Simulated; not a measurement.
# How ReS₂ refracts light

ReS₂ (space group P1̄, No. 2), a = 6.110 Å, b = 6.286 Å, c = 6.389 Å, α = 118.8°, β = 91.6° and γ = 105.6°. The program computed the response with r²SCAN, from independent transitions between the bands, on a mesh of 4 × 4 × 2 k-points with the bands interpolated in between, with Gaussian lines of 0.17 eV full width. The curves follow from the dielectric function for the field along y.

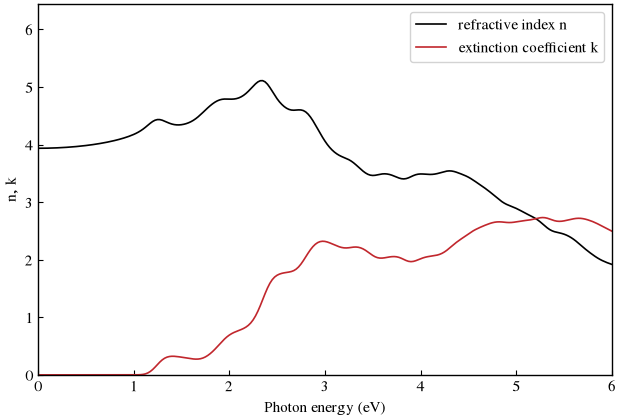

Far below the gap n is 3.94, and at 0.9 eV it has grown to 4.11. The smallest vertical gap is 1.26 eV. n is largest at 2.4 eV, with 5.11. Past its maximum n falls steeply while k is large: the anomalous dispersion of a strong absorption band.

Local fields are left out. r²SCAN as a rule gives too small a gap, while the missing spin–orbit coupling, sizeable for Re, as a rule widens it.

Run time: 7.4 min on 8 threads of Arm Neoverse V2, shared host (SCF, optical response and bands, r2SCAN, ReS2, 24 atoms, k-mesh 4×4×2, cutoff 500 eV, dense mesh 4×4×2).
